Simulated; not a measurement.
# The vacancy V_N (site 1) in Si3N4 (P6_3/m) at charge +2, part 2 of 2

Wanted: the geometry of V_N (site 1) at charge +2 in Si3N4 (P6_3/m), and the states that it brings. We take a cell of 126 host atoms with 1 N taken out.

Plane-wave PAW DFT, PBEsol; relaxation and single points of a defect supercell at fixed charge in a uniform background.

So far: Starting point; Relaxation, PBEsol.

### 2. Relaxation, PBEsol (continued)

Level of this step: plane-wave PAW DFT, PBEsol; relaxation of all atoms of a defect supercell at fixed charge in a uniform background; PAW set soft_1.

Step by step:

```csv
step,energy less that of the first step (eV),largest force component (eV/Å)
1,0.0000,3.4947
2,-3.5635,2.1058
3,-5.7734,0.2440
4,-5.7900,0.2856
5,-5.7976,0.0870
6,-5.7984,0.0228
7,-5.7986,0.0103
```

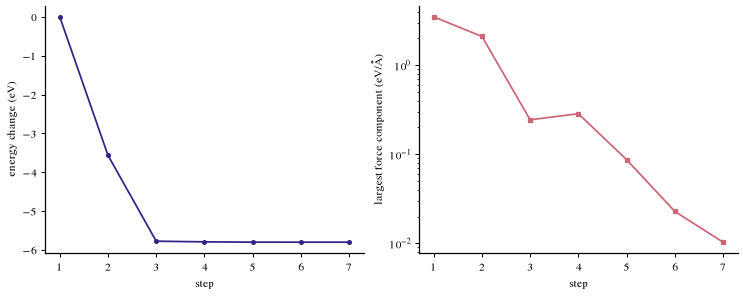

Energy and largest force along the relaxation.

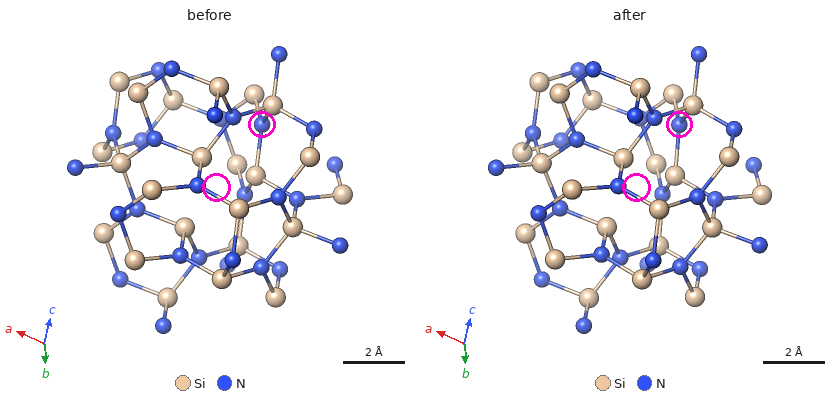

Before and after: the atoms that start within 5 Å of the centre. N115, which moves most, is ringed if it is among them. A ring with no atom in it marks the empty centre.

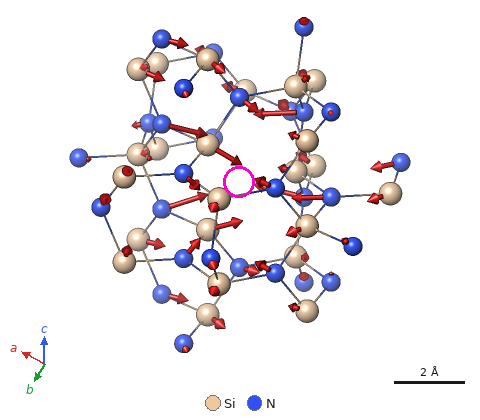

Displacements in the relaxation from the typed sites near the centre, exaggerated, the mean shift taken out; the longest in the cell stands for 0.09 Å. A ring marks the centre wherever it is empty.

The atoms that moved most (Å, from the sites as typed, ahead of the random displacement, the mean shift of all atoms taken out):

```csv
atom,dx,dy,dz,length
N115,0.040,0.080,-0.017,0.091
N74,0.040,0.080,0.014,0.090
N122,-0.009,-0.079,-0.028,0.084
N81,-0.009,-0.080,0.024,0.084
N62,0.013,0.064,0.000,0.065
Si100,-0.027,-0.049,-0.029,0.063
Si59,-0.026,-0.050,0.025,0.061
N76,-0.006,0.050,-0.001,0.051
```

The largest force component ends at 0.0103 eV/Å, within the tolerance of 0.02 eV/Å. The energy fell by 5.80 eV, counted from the randomly displaced start.

The atoms nearest to the centre after the run:

```csv
atom,distance (Å)
Si100,1.665
Si59,1.669
Si56,1.696
N62,2.675
N122,2.700
N81,2.703
N115,2.715
N74,2.717
N107,2.776
N66,2.777
```

### 3. Single point on the relaxed structure

Defect states can disperse in a cell of this size, so the energy is taken again at a 2×2×2 shifted mesh, on the relaxed structure. This run also reports how far each state near the gap is spread, and the spin density at the nuclei.

The sampling is now a 2×2×2 shifted mesh.

File qp2_M1.point/input.yaml:

```yaml
crystal:
  checkpoint: "../qp2_M1.relax.run"
  host: checkpoint
total_charge: 2
basis:
  ecutwfc: 420
  xc_grid: 2
hamiltonian:
  xc: pbesol
  pseudopotentials: { kind: paw, paw: { folder: soft_1 }, xc_functional: pbe }
kpoints:
  mp_grid: { grid: [2, 2, 2], shift: [0.5, 0.5, 0.5] }
magnetization:
  spin_polarized: true
  initial_magnetization: 1
  spin_locking: { lock_magnetization: hard }
scf:
  occupations: { method: fermi_dirac, width: 0.01 }
  max_iter: 60
output:
  forces: true
  eigenvalues: true
  charged_corrections:
    epsilon: [4.29, 4.29, 4.37]
    static_epsilon: [8.29, 8.29, 8.25]
    defect_position: [0.576408, 0.453208, 0.583333]
  eigenstates: { localisation: true }
  populations: true
  efg: {}
  band_densities: [{ bands: [v1, v1] }, { bands: [c1, c1] }]
  write_density: true
  write_potential: true
  volumetric_format: npy
checkpoint:
  read: "../qp2_M1.relax.run"
  write: "../qp2_M1.point.run"
  compress: false
  write_wavefunctions: false
  write_every: 100000
```

Run with:

```console
$ dft run input.yaml --threads 4 --pin off --max-ram 15073MiB --backend cpu --events-out ev --progress --plain --runs-dir out
```

Numbers of over 12 decimals in the logs are rounded to 6 here.

Output:

```text
[...]
crystal.checkpoint: the structure is that of <dir>, a `relax` run, at its step 7: its result, under pbesol at a charge of 2 e; 125 atoms read, 0 with a starting moment; crystal.structure_sha256 for this input is
[...]
Crystal: 125 atoms, lattice volume = 1260.175 Å³
Basis set: ecut = 420 eV, 24581 PW (Γ), exchange–correlation on 180×180×120 points (8 copies of the dense FFT grid, shifted against one another)
Bands: 410, of which v1, the nominal top of the filled ones, is band 285 counted from 1 (284 counted from 0)
Symmetry: 1 space group operations
[...]
k-points: 4 of 8 (time reversal used)
[...]
Stability of the state it starts from, as read at its close in the collinear treatment: not read negative (Ritz values of 1 − χ₀K, real part plus size of imaginary part, from 1.1 to 1.4, by its mixing steps under no symmetry); [...]
Starting moments: Σ|m| = 1 μB on 125 of 125 sites; this step starts from the density that it was given
[...]
iter 1 solved again at ethr=5.33e-6 eV; its pass at ethr=3.10e-3 eV (dr2=3.03e-2 eV) is discarded
[...]
SCF iter  11: F=-60597.454731 eV  HF=-60597.454731 eV  |F-HF|=2.31e-8  |Δ(HF+E_count)|=   5.47e-9  Δρ=5.10e-7 (↑3.46e-7 ↓5.10e-7)  dr2=2.83e-8  dr2_m=2.84e-10  M=1.000 μB ∫|m|=1.077 μB  ethr=1.26e-11  ⟨swp⟩=7.2  Hψ=16378  notcnv=0
SCF 1 converged in 11 iterations: F = -60597.454731 eV  dr2 = 2.83e-8
[...]
SCF converged after 11 iterations
[...]
Magnetization: 1.0000 μB (285.0000 up, 284.0000 down)
Absolute magnetization: 1.0785 μB (∫|ρ↑−ρ↓|, with the PAW one-centre terms)
[...]
Per-site moments (μB) at R_I (Å): [(-0.000133426, 0.707081), (-0.000121112, 0.705346), (-0.000196411, 0.706029), [... 122 left out ...]
Free energy (F): -60597.454731 eV
[...]
Internal energy: -60597.448708 eV  (E = F + TS)
E sigma→0 (E₀):  -60597.451720 eV
Entropy (-TS):   -0.006022 eV (-0.048 meV/atom)
Fermi energy:    8.423824 (↑ 9.635557, ↓ 8.403707) eV
[...]
--- Forces (eV/Å), atoms counted from 1 ---
  atom   1  Si     0.05141347    -0.05668713    -0.00610782
  atom   2  Si     0.00932275    -0.06391548     0.00403206
  [... 53 atoms left out ...]
  atom  56  Si    -0.00898514    -0.03862969     0.00790705
  [... 2 atoms left out ...]
  atom  59  Si    -0.00944900     0.04205987     0.01637495
  [... 2 atoms left out ...]
  atom  62  N     -0.00488246     0.02402515     0.00153040
  [... 3 atoms left out ...]
  atom  66  N     -0.00802314    -0.00593565     0.00092891
  [... 7 atoms left out ...]
  atom  74  N     -0.01392628     0.02042182    -0.01035989
  [... 6 atoms left out ...]
  atom  81  N     -0.00431185    -0.01710153    -0.00569711
  [... 18 atoms left out ...]
  atom 100  Si     0.00775210     0.02521717    -0.00887519
  [... 6 atoms left out ...]
  atom 107  N      0.00203781    -0.01771302     0.01179289
  [... 7 atoms left out ...]
  atom 115  N     -0.01299827     0.01754282     0.00510768
  [... 6 atoms left out ...]
  atom 122  N     -0.00902469    -0.02038519     0.00792640
  [... 3 atoms left out ...]
  max |Σ_I F_I| component: 6.30e-6 eV/Å
--- PAW observables at the nuclei: V_zz in 10²¹ V/m², potentials from the cell's mean, atoms counted from 1 ---
  [... 110 lines on atoms farther from the defect left out ...]
  atom  56  Si V_zz =    +6.644204   η = 0.0316   by run symmetry: allowed
            electrostatic potential = -1359.741212 V   contact ρ = 12822.297895 e/Å³   contact ρ_s (e/Å³): all electrons -0.005917, valence -0.005717
  [... 4 lines on atoms farther from the defect left out ...]
  atom  59  Si V_zz =    +4.123899   η = 0.3988   by run symmetry: allowed
[...]
atom  62  N  V_zz =    -4.774202   η = 0.4666   by run symmetry: allowed
[...]
atom  66  N  V_zz =    -4.014632   η = 0.3589   by run symmetry: allowed
[...]
atom  74  N  V_zz =    -4.104334   η = 0.3652   by run symmetry: allowed
[...]
atom  81  N  V_zz =    -4.451865   η = 0.3441   by run symmetry: allowed
[...]
atom 100  Si V_zz =    +4.120862   η = 0.3995   by run symmetry: allowed
[...]
atom 107  N  V_zz =    -4.014463   η = 0.3594   by run symmetry: allowed
[...]
atom 115  N  V_zz =    -4.107452   η = 0.3607   by run symmetry: allowed
[...]
atom 122  N  V_zz =    -4.455426   η = 0.3463   by run symmetry: allowed
[...]
F Makov-Payne    = n/a  (the rows are of the electrons' constant alone; dft place-levels tells what screens the charge)
[...]
--- Band table (eV; the first three rows and the last of 8) ---
[...]
[... further k-points left out ...]
--- Löwdin populations: 125 sites ---
  site symbol       q [e]    m [muB]
     0     Si      2.6177    -0.0013
     1     Si      2.6140    -0.0011
  [... 53 atoms left out ...]
    55     Si      2.8292    -0.0001
  [... 2 atoms left out ...]
    58     Si      2.8843     0.0003
  [... 2 atoms left out ...]
    61      N      5.8934     0.0105
  [... 3 atoms left out ...]
    65      N      5.8849     0.0069
  [... 7 atoms left out ...]
    73      N      5.8769     0.0050
  [... 6 atoms left out ...]
    80      N      5.8808     0.0066
  [... 18 atoms left out ...]
    99     Si      2.8841     0.0003
  [... 6 atoms left out ...]
   106      N      5.8851     0.0068
  [... 7 atoms left out ...]
   114      N      5.8769     0.0051
  [... 6 atoms left out ...]
   121      N      5.8807     0.0067
  [... 3 atoms left out ...]
  spilling = 0.014159 (of n_electrons = 569.000000)
--- Band densities, each state counted as filled ---
  window                                       electrons  max residual (eV)  cut levels
  bands: [v1, v1]                    1.000000 + 1.000000             3.3e-5           0
  bands: [c1, c1]                    1.000000 + 1.000000             3.7e-5           0
```

Wall time 7 min (4 threads of Arm Neoverse V2, shared host); peak memory 9.4 GiB; 28 min of CPU time.

Under PBEsol at a 2×2×2 shifted mesh the largest force component on this structure is 0.11 eV/Å, so it isn't at rest in these settings.

States next to the filling edge at the first k-point, on the run's own zero (eigenstates.tsv). The participation number counts the atoms that a state is spread over, of 125; bands count from 0.

```csv
spin,band,energy (eV),occupation,participation,largest share on,share
down,279,8.087,1.00,22.5,N19,0.09
down,280,8.105,1.00,54.5,N22,0.05
down,281,8.186,1.00,36.9,N103,0.06
down,282,8.293,1.00,52.9,N105,0.05
down,283,8.302,1.00,35.3,N104,0.07
down,284,8.395,0.70,42.8,N63,0.05
down,285,10.842,0.00,7.2,Si100,0.24
down,286,11.211,0.00,7.8,Si56,0.28
down,287,12.751,0.00,17.9,Si56,0.14
down,288,13.397,0.00,109.5,Si14,0.02
down,289,13.446,0.00,107.9,Si55,0.02
up,279,8.027,1.00,21.0,N19,0.09
up,280,8.065,1.00,60.5,N22,0.03
up,281,8.144,1.00,36.8,N103,0.07
up,282,8.239,1.00,28.9,N105,0.06
up,283,8.260,1.00,71.0,N104,0.03
up,284,8.344,1.00,49.5,N64,0.05
up,285,10.837,0.00,7.2,Si100,0.24
up,286,11.207,0.00,7.8,Si56,0.28
up,287,12.746,0.00,17.8,Si56,0.14
up,288,13.394,0.00,109.4,Si14,0.02
up,289,13.442,0.00,107.9,Si55,0.02
```

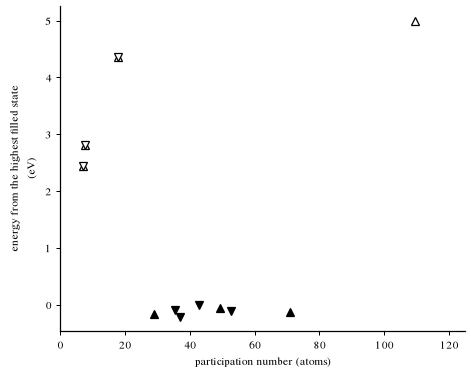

States next to the filling edge at the first k-point: energy against spread. Filled marks are occupied, open marks empty; triangles up and down are the spins.

Valence electrons by atom (Löwdin), nearest atoms first, with the excess over far atoms of the same element, which can also hold differences between inequivalent host sites (the log counts sites from 0):

```csv
atom,distance from the centre (Å),electrons,excess
Si100,1.66,2.884,0.268
Si59,1.67,2.884,0.268
Si56,1.70,2.829,0.213
N62,2.68,5.893,-0.008
N122,2.70,5.881,-0.021
N81,2.70,5.881,-0.021
N115,2.71,5.877,-0.025
N74,2.72,5.877,-0.025
```

The atoms' spheres hold 0.71 of the 1 μB, none over 0.03 μB.

Isotropic hyperfine couplings from the contact spin densities (Fermi contact term with core polarisation, no dipolar part), the largest:

```csv
atom,isotope,distance from the centre (Å),contact spin density (e/Å³),A (MHz)
Si3,29Si,5.73,-0.0221,2.9
Si86,29Si,5.72,-0.0219,2.9
Si6,29Si,6.39,-0.0209,2.8
Si18,29Si,8.00,-0.0207,2.7
Si45,29Si,4.96,-0.0206,2.7
Si48,29Si,4.95,-0.0206,2.7
Si60,29Si,6.89,-0.0205,2.7
Si89,29Si,4.95,-0.0205,2.7
Si101,29Si,6.89,-0.0205,2.7
Si11,29Si,6.58,-0.0200,2.6
```

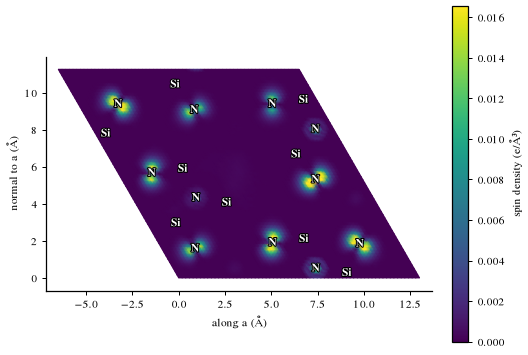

Spin density in the ab plane at fractional z = 0.583, through the centre, with atoms of Si and N within 0.45 Å of it.

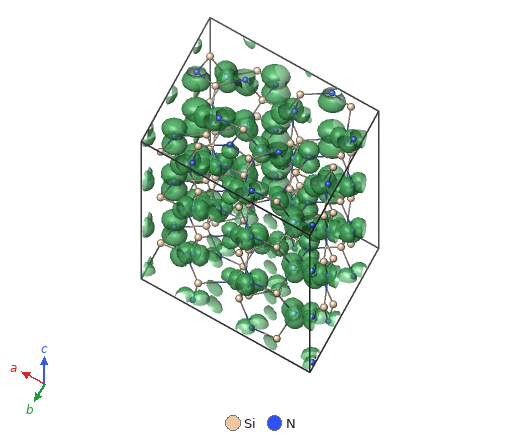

Surface of spin density = 0.0024 e/Å³, which holds about 70 % of the integral of its size. Bonds to atoms that aren't drawn are left out.

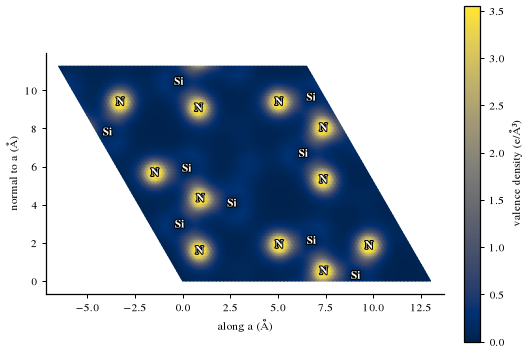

Valence density in the ab plane at fractional z = 0.583, through the centre, with atoms of Si and N within 0.45 Å of it. It is the smooth field of the valence electrons, not physical close to the nuclei.

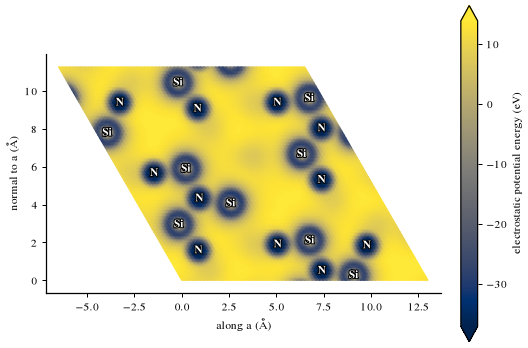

Electrostatic potential energy in the ab plane at fractional z = 0.583, through the centre, with atoms of Si and N within 0.45 Å of it. With pseudopotentials it is smooth inside the atoms' cores, unlike the true potential.

From the caveats of place-levels on the PBEsol run of this state at a 2×2×2 shifted mesh, each cut to its opening words:

- charge +2 (1 μB): it parts from the run at its places by a charge that spreads by about 2.4 Å along one vector (1.5 Å or more is wide), by its potential at epsilon [4.29, 4.29, [...]
- charge +2 (1 μB): a band-filling correction moves a carrier to the host's band edge, which changes its energy by -0.612 eV
- charge +2 (1 μB): its alignment with the host at atomic sites is doubtful: the mean over the far sites moves by +0.0880 eV from their farther parts to their nearer, more than [...]
- charge +2 (1 μB): its displacements don't fall off away from the defect: farther atoms stand 0.014 Å off the host's places
- charge +2 (1 μB): its moments are held at its close (magnetization.spin_locking), by a field of 0.020 eV a Bohr magneton, and its energy and levels are of the state that this [...]

### 4. Results

| Quantity | Value |
| --- | --- |
| charge | +2 |
| total moment | 1.00 μB, locked in the input |
| energy gained in the first finished relaxation of this state as set up | 5.80 eV, from the randomly displaced start |
| largest displacement from the ideal sites | 0.09 Å |
| atoms nearest to the centre | Si 1.66, Si 1.67, Si 1.70, N 2.68, N 2.70, N 2.70, N 2.71, N 2.72 Å |
| states at the filling edge | filled in part |

At charge +2 the cell relaxes by 5.80 eV from its start (a figure that depends in part on that start) in its first finished relaxation; after the last one (PBEsol) atoms stand up to 0.09 Å from the ideal sites. place-levels (PBEsol) holds charge +2 at 1 μB, and puts (+3/+2) at 0.00 eV (with band filling) and (+2/+1) at 0.00 eV (with band filling) above the valence top, with a gap of 4.36 eV. The energy fell by 5.799 eV from the randomly displaced start; against the sites as typed, N115 ends farthest off, by 0.09 Å, once the mean shift is taken out. Against a neutral run at the same places, place-levels reads the difference in charge as wide (2.45 Å where it is widest against the cell, wide from 1.49 Å); the carrier so read can be that of either run. Under PBEsol at a 2×2×2 shifted mesh, some levels at the filling edge are filled in part, under a smearing of 0.01 eV. Under PBEsol at a 2×2×2 shifted mesh, the place-levels run that reads this state adds a band-filling term of -0.61 eV, which it does where it finds carriers beyond a band edge of the host. Under PBEsol the spin or a carrier reads as spread out; as far as it is, those hyperfine couplings shrink as the cell grows and aren't those of a centre alone. Limits: the images are only 8.6 Å apart; PBEsol makes the gap too small and tends to spread out bound carriers; force components of up to 0.11 eV/Å remain in a run at the final settings.

[Logs are printed without paths, hosts, clocks, repeated set-up lines and the standing remarks that a program may print on its own settings, such as how far it seeks lower states.]

[Hosts, paths, dates, database ids (printed as entryN), source tags and the programs' standing remarks are cut or masked in the printed files.]

[A defect's name tells the site on which it was built; relaxed atoms can leave that site.]

[For some hosts the program warned that the k-mesh of the response run may be too coarse for force constants and the static dielectric constant; such warnings are not shown here.]
